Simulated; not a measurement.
**Single-point calculation of LiFeP**

System: LiFeP (6 atoms in the cell).
Method: DFT, PBE, plane waves, PAW, no spin polarisation.

The structure derives from a Materials Project entry. Figures and captions count atoms from 1; the log counts them from 0 in places.

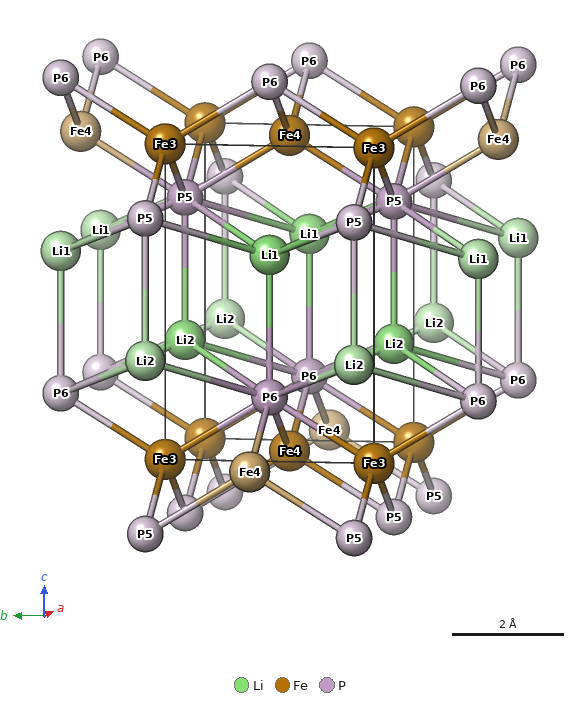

Figure 1. The structure (ball-and-stick view of the cell of the calculation, seen at an oblique angle; neighbours outside the cell are drawn fainter; atoms are numbered from 1 in the order of the input).

### Summary

- outcome: converged
- space group (tolerance 0.01 Å): P4/nmm (129)
- electrons treated: 48
- free energy: −10876.9877 eV
- Fermi energy: 9.148 eV
- gap on the k-point mesh: none (metallic)
- pressure: 0.00 GPa
- largest force (length of the vector): under 0.001 eV/Å
- hardware: 1 thread of Arm Neoverse V1, 24 GiB of memory available, shared host
- wall time: 85 s
- peak memory: 0.4 GiB

### Notes

These settings are looser than, or depart from, a standard set-up, so the numbers are not reference values for this system. Results for this metal are sensitive to the k-point mesh. Warnings of the run: the cutoff is below the recommended one. The run has no spin polarisation, so a magnetic state may lie lower.

### Input file
```yaml
crystal:
  lattice:
    - [3.8305942695, 0.0, 0.0]
    - [0.0, 3.8305942695, 0.0]
    - [0.0, 0.0, 5.7150092264]
  atoms:
    - { symbol: Li, position: [0.0, 0.5, 0.6542567877] }
    - { symbol: Li, position: [0.5, 0.0, 0.3457432123] }
    - { symbol: Fe, position: [0.0, 0.0, 0.0] }
    - { symbol: Fe, position: [0.5, 0.5, 0.0] }
    - { symbol: P, position: [0.5, 0.0, 0.7968235031] }
    - { symbol: P, position: [0.0, 0.5, 0.2031764969] }
basis:
  ecutwfc: 240.0
kpoints:
  mp_grid: { grid: [10, 10, 6] }
  band_path:
    path:
      - [[0.0, 0.0, 0.0], [0.0, 0.5, 0.0], [0.5, 0.5, 0.0], [0.0, 0.0, 0.0], [0.0, 0.0, 0.5], [0.0, 0.5, 0.5], [0.5, 0.5, 0.5], [0.0, 0.0, 0.5]]
      - [[0.0, 0.5, 0.0], [0.0, 0.5, 0.5]]
      - [[0.5, 0.5, 0.0], [0.5, 0.5, 0.5]]
    npoints: 14
hamiltonian:
  xc: pbe
scf:
  occupations: { method: fermi_dirac, width: 0.15 }
  n_extra_bands: 15
output:
  forces: true
  stress: true
  eigenvalues: true
  populations: true
  dos: { projected: true, de: 0.02, nscf_kmesh: { grid: [15, 15, 9] } }
  bader: true
  write_density: true
  write_potential: true
  elf: true
  volumetric_format: npy
```

Command:
```bash
dft run input.yaml --threads 1 --pin off --max-ram 2560MiB --backend cpu --events-out ev --progress --plain --runs-dir out
```

### What the program printed
```
Warning: basis.ecutwfc = 240 eV is below the records' recommended 420 eV, and the density's cutoff is lower with it unless basis.ecutrho_ratio is high enough to keep the records' density cutoff: compare with a run at a higher cutoff
scf.n_extra_bands = 15 over 24 filled bands (N_el = 48.0): the run solves 39 bands
Engine: dft, aarch64-unknown-linux-gnu
Pseudopotentials: kind: paw
Pseudopotential: Li, paw, valence charge 3, recommended cutoff 420 eV (normal), Li.paw
Pseudopotential: Fe, paw, valence charge 16, recommended cutoff 420 eV (normal), Fe.paw
Pseudopotential: P, paw, valence charge 5, recommended cutoff 420 eV (normal), P.paw
Functional definition: PBE
  parameter kappa = 0.804
  parameter beta = 0.06672455060314922
  exchange = pbe_x(kappa = kappa, mu = beta*pi^2/3)
  correlation = pbe_c(beta = beta)
Crystal: 6 atoms, lattice volume = 83.859 Å³
Basis set: ecut = 240 eV, 691 PW (Γ), exchange–correlation on 40×40×60 points (8 copies of the dense FFT grid, shifted against one another)
Bands: 39, of which v1, the nominal top of the filled ones, is band 24 counted from 1 (23 counted from 0)
Symmetry: 16 space group operations
Space group: P4/nmm (ITA 129), of the structure as read, at distance tolerance 4.4e-5 Å
k-points: 84 of 600
Non-local potential: Li, projectors of the file, l = 0: 3, l = 1: 2, l = 2: 1
Non-local potential: Fe, projectors of the file, l = 0: 3, l = 1: 2, l = 2: 3, l = 3: 1
Non-local potential: P, projectors of the file, l = 0: 2, l = 1: 2, l = 2: 2
PAW form: soft (Blöchl's): semilocal exchange-correlation on the pseudo side does not see the compensation charge
PAW one-centre angular grid: Li, 110 points (default); XC on 64 Gauss nodes
PAW one-centre angular grid: Fe, 590 points (default); XC on 64 Gauss nodes
PAW one-centre angular grid: P, 110 points (default); XC on 64 Gauss nodes
Initial density: superposition of atomic densities (neutral atoms: chi_scale 0, normalization atom), corrected by the library's trained network
Initial wavefunctions: pseudopotential atomic-orbital guess
Functional: x = pbe(κ = 0.804, μ = 0.2195149727645171), c = pbe(β = 0.06672455060314922)
SCF iter   1: F=—  HF=-10877.556160 eV  |F-HF|=—  |Δ(HF+E_count)|=         —  Δρ=4.58e-2  dr2=1.10e0  ethr=1.77e-3  ⟨swp⟩=6.5  Hψ=15011  notcnv=0  defer=155
preconditioner: auto → Kerker (q_TF=auto, 2.486 Å⁻¹)  [metal: Δε(μ)=0.020 eV  Ē_g=9.411 eV  σ=0.150 eV  W_gap=0.03  n_scr=20 (ndim 8)  ℏωp=21.5 eV  f_vac=0.006  D(μ)=3.43/eV (n_scr^D=28)]
SCF iter   2: F=—  HF=-10877.081360 eV  |F-HF|=—  |Δ(HF+E_count)|=   4.75e-1  Δρ=1.02e-2  dr2=4.17e-2  ethr=1.77e-3  ⟨swp⟩=2.9  Hψ=6745  notcnv=0  defer=264
SCF iter   3: F=—  HF=-10876.992683 eV  |F-HF|=—  |Δ(HF+E_count)|=   8.87e-2  Δρ=6.09e-3  dr2=2.48e-2  ethr=8.70e-5  ⟨swp⟩=2.3  Hψ=5708  notcnv=0  defer=264
SCF iter   4: F=—  HF=-10876.987433 eV  |F-HF|=—  |Δ(HF+E_count)|=   5.25e-3  Δρ=1.73e-3  dr2=2.70e-3  ethr=5.18e-5  ⟨swp⟩=2.0  Hψ=3411  notcnv=0  defer=264
SCF iter   5: F=—  HF=-10876.987213 eV  |F-HF|=—  |Δ(HF+E_count)|=   2.21e-4  Δρ=9.22e-4  dr2=1.14e-3  ethr=5.62e-6  ⟨swp⟩=1.7  Hψ=3200  notcnv=0  defer=264
SCF iter   6: F=—  HF=-10876.987075 eV  |F-HF|=—  |Δ(HF+E_count)|=   1.38e-4  Δρ=2.32e-4  dr2=9.50e-5  ethr=2.37e-6  ⟨swp⟩=1.6  Hψ=3144  notcnv=0  defer=264
SCF iter   7: F=—  HF=-10876.987682 eV  |F-HF|=—  |Δ(HF+E_count)|=   6.06e-4  Δρ=5.92e-5  dr2=9.66e-6  ethr=1.98e-7  ⟨swp⟩=2.0  Hψ=3952  notcnv=0  defer=275
SCF iter   8: F=—  HF=-10876.987681 eV  |F-HF|=—  |Δ(HF+E_count)|=   4.50e-7  Δρ=1.77e-5  dr2=4.06e-7  ethr=2.01e-8  ⟨swp⟩=2.1  Hψ=3770  notcnv=0  defer=277
SCF iter   9: F=-10876.987681 eV  HF=-10876.987681 eV  |F-HF|=4.14e-9  |Δ(HF+E_count)|=   4.92e-8  Δρ=4.05e-6  dr2=9.79e-9  ethr=2.08e-10  ⟨swp⟩=15.6  Hψ=23144  notcnv=0
SCF 1 converged in 9 iterations: F = -10876.987681 eV  dr2 = 9.79e-9
  greatest PAW one-centre occupation: 1.019 electrons in one spin orbital (limit 2), on the Fe atom at site 3 (counted from 0), in its partial waves of l = 1
NSCF: frozen V_eff on 129 k-points
NSCF: frozen V_eff on 180 k-points
SCF converged after 9 iterations
Free energy (F): -10876.987681 eV
Harris-Foulkes:  -10876.987681 eV  (|F-HF|=4.14e-9)
Internal energy: -10876.736728 eV  (E = F + TS)
E sigma→0 (E₀):  -10876.862205 eV
Entropy (-TS):   -0.250953 eV (-41.826 meV/atom)
Fermi energy:    9.147640 eV
--- Per-component energies (eV) ---
  E_band       = -834.636625
  E_kinetic    = 918.016531
  E_local      = -8145.605784  (includes V_loc(G=0)·N_el)
  E_nonlocal   = 477.258074
  E_hartree    = 3554.236416
  E_xc         = -384.765646
  E_vxc        = -458.835475  (∫ρ·V_xc dr)
  E_paw        = -3957.133929  (= ΣΔE_a)
  E_vpaw       = -733.946950  (= ΣTr[D̂ρ^β])
  E_aug_tail   = 0.009532  (compensation charges beyond the density's cutoff)
  E_ewald      = -3338.751922
  E_smearing   = -0.250953  (= −TS)
  E_closure    = -0.000000  (closes the sum)
  Σ components = -10876.987681   (vs F -10876.987681, Δ=0.00e0)
--- Forces (eV/Å), atoms counted from 1 ---
  atom   1  Li     0.00000000     0.00000000    -0.00021636
  atom   2  Li    -0.00000000     0.00000000     0.00021636
  atom   3  Fe    -0.00000000     0.00000000     0.00000000
  atom   4  Fe     0.00000000     0.00000000     0.00000000
  atom   5  P     -0.00000000     0.00000000     0.00004251
  atom   6  P      0.00000000     0.00000000    -0.00004251
  max |Σ_I F_I| component: 5.55e-17 eV/Å
--- Stress (GPa, compression-positive) ---
        0.003666       0.000000       0.000000
        0.000000       0.003666      -0.000000
        0.000000      -0.000000      -0.002676
  P = ⅓ Tr σ = 0.0016 GPa (0.016 kbar)
--- Band table (eV; the first three rows and the last of 84) ---
  k-point 0: bands = ["-78.1510", "-78.1280", "-44.1558", "-44.1558", "-44.1226", "-44.1226", "-43.8436", "-43.8288", "-37.0269", "-37.0209", "-3.0315", "-1.0230", "3.9467", "4.8925", "5.6717", "5.6717", "6.1764", "6.1764", "6.5164", "8.4352", "8.8020", "8.9130", "9.1599", "9.1599", "9.9451", "11.5489", "12.2853", "12.2853", "12.8381", "13.6442", "13.7253", "14.8741", "14.8741", "15.1560", "17.2124", "18.3265", "18.3265", "20.1609", "20.3146"]
  k-point 1: bands = ["-78.1563", "-78.1233", "-44.1514", "-44.1514", "-44.1176", "-44.1176", "-43.8688", "-43.8124", "-37.0262", "-37.0213", "-3.0012", "-1.1053", "4.0249", "4.9297", "5.6416", "5.6416", "6.2227", "6.2227", "6.5108", "8.5564", "8.7776", "8.9564", "9.1696", "9.1696", "9.9488", "11.0432", "12.0935", "12.0935", "13.2135", "13.7384", "13.7421", "14.9743", "15.1684", "15.1684", "16.8549", "18.3154", "18.3154", "19.6360", "20.0277"]
  k-point 2: bands = ["-78.1619", "-78.1388", "-44.1980", "-44.1980", "-44.1425", "-44.1425", "-43.8680", "-43.8566", "-37.0298", "-37.0280", "-2.9390", "-1.2798", "4.1632", "5.0348", "5.4789", "5.4789", "6.3031", "6.3031", "6.4288", "8.5877", "8.9079", "8.9895", "9.1906", "9.1906", "9.8545", "10.1912", "11.6731", "11.6731", "13.4346", "13.7600", "14.1874", "14.6105", "15.7820", "15.7820", "16.3260", "17.9586", "17.9586", "18.5543", "19.9225"]
  k-point 83: bands = ["-78.1380", "-78.1380", "-44.1980", "-44.1980", "-44.0972", "-44.0972", "-43.8373", "-43.8373", "-37.0241", "-37.0241", "-0.9792", "-0.9792", "3.6408", "3.6408", "5.4752", "5.4752", "6.3796", "6.3796", "7.5797", "7.5797", "7.6977", "7.6977", "8.1076", "8.1076", "8.7667", "8.7667", "10.1452", "10.1452", "14.8466", "14.8466", "15.0408", "15.0408", "16.1807", "16.1807", "17.1449", "17.1449", "20.6540", "20.6540", "22.4820"]
--- Löwdin populations: 6 sites ---
  site symbol       q [e]
     0     Li      2.4187
     1     Li      2.4187
     2     Fe     15.8524
     3     Fe     15.8524
     4      P      5.4260
     5      P      5.4260
  spilling = 0.012622 (of n_electrons = 48.000000)
--- Bader charges: 6 sites ---
  site symbol  charge [e]  shift [e]
     0     Li      0.8602     0.0007
     1     Li      0.8602     0.0007
     2     Fe      0.3730     0.0027
     3     Fe      0.3730     0.0027
     4      P     -1.2331     0.0019
     5      P     -1.2332     0.0019
  estimated error of the sums over rays = 7.2e-4 e
```

### File bader_charges.tsv
```
# site	symbol	x_ang	y_ang	z_ang	partial_charge_e	electrons	volume_ang3	relative_density_drop	shared_charge_e	partial_wave_shift_e
# quadrature_error_electrons = 7.2e-4
0	Li	0.0000	1.9153	3.7391	0.86018	2.13982	3.82	-	0.86018	0.00073
1	Li	1.9153	0.0000	1.9759	0.86017	2.13983	3.82	-	0.86017	0.00073
2	Fe	0.0000	0.0000	0.0000	0.37296	25.62704	11.12	-	0.37296	0.00265
3	Fe	1.9153	1.9153	0.0000	0.37300	25.62700	11.12	-	0.37300	0.00265
4	P	1.9153	0.0000	4.5539	-1.23314	16.23314	26.99	-	-1.23314	0.00192
5	P	0.0000	1.9153	1.1612	-1.23317	16.23317	26.99	-	-1.23317	0.00192
```
